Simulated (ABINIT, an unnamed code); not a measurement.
Two runs on LiF (P6_3mc).

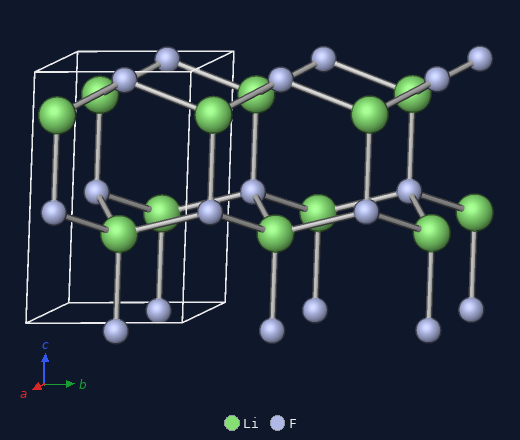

The structure (lithium green, fluorine light blue). 2×3×1 cells are drawn. Some periodic images of atoms are drawn too.

The structure is hexagonal, space group P6_3mc (No. 186). Conventional cell: a = 3.061 Å, b = 3.061 Å, c = 4.807 Å, α = 90.00°, β = 90.00°, γ = 120.00°. Nearest to Li lie 4 F at 1.85 to 1.86 Å. F has 4 Li at 1.85 to 1.86 Å nearest. Farther neighbours and most contacts between anions are not listed.

```
Li F
1.0
     3.06094    0.00000    0.00000
    -1.53047    2.65085    0.00000
     0.00000    0.00000    4.80732
Li F
2 2
Direct
  0.33333 0.66667 0.38115
  0.66667 0.33333 0.88115
  0.33333 0.66667 0.99384
  0.66667 0.33333 0.49384
```

The cell and positions are those that the Materials Project relaxed with its own functionals (PBE, PBE+U or r2SCAN), kept fixed. This is not the form that LiF usually takes at ambient conditions.

The first (ABINIT, G0W0 on LDA, norm-conserving files, 3×3×2 mesh, 35 bands, screening to 114.3 eV, Godby-Needs plasmon pole) moved the gap on the mesh from 7.63 eV to 12.23 eV.

**Question.** What gap does the second give (ABINIT, G0W0 on LDA, norm-conserving files, 3×3×2 mesh, 73 bands, screening to 176.9 eV, Godby-Needs plasmon pole)?

12.17 eV, that is −0.06 eV from the first. More bands and a higher cutoff deepen the correlation part, unequally for the two edges.

In the G0W0 run levels were corrected at 1 k point alone, so a gap called «on the mesh» is the least over those, and an edge elsewhere would be missed.

The 3×3×2 mesh is coarse for this cell, which bears on the long-range parts of exchange and screening.

Measured cost of this study's runs, whether or not they are used above (ABINIT, LDA, LiF, 4 atoms, cutoff 36 Ha), all on 1 thread of Intel Xeon Platinum 8259CL at 2.50GHz (Skylake/Cascade Lake), shared host:

| run | k-mesh | bands | screening cutoff | frequencies | wall time |
| --- | --- | --- | --- | --- | --- |
| SCF | 6×6×4 | – | – | – | 36 s |
| states at fixed density | 3×3×2 | 79 | – | – | 34 s |
| screening | 3×3×2 | 35 | 4.2 Ha | plasmon pole | 7.1 s |
| G0W0 self-energy | 3×3×2 | 35 | 4.2 Ha | plasmon pole | 3.3 s |
| screening | 3×3×2 | 73 | 6.5 Ha | plasmon pole | 17 s |
| G0W0 self-energy | 3×3×2 | 73 | 6.5 Ha | plasmon pole | 8 s |

Each time is that of one step. Some steps read the files of earlier runs, which need not all be listed here.

[Paths, hosts, dates, memory and timing lines, banners, echoed tables and standing remarks are left out of the program output.]

[Logs are printed without paths, hosts, clocks, repeated set-up lines and the standing remarks that a program may print on its own settings, such as how far it seeks lower states.]

[Runs of the session that timed out or met a known fault of the program may be left out.]

[Hosts, paths, dates, database ids (printed as entryN), source tags and the programs' standing remarks are cut or masked in the printed files.]

[G0W0 gaps are taken among the corrected bands and points alone; a level outside them can change the order at an edge.]

[Where the unnamed code stands beside ABINIT at settings called matched, ABINIT's density can come from a denser mesh and the files from another edition; pairs whose starting gaps differed by over 0.03 eV were left out, so agreement reads better than it is.]
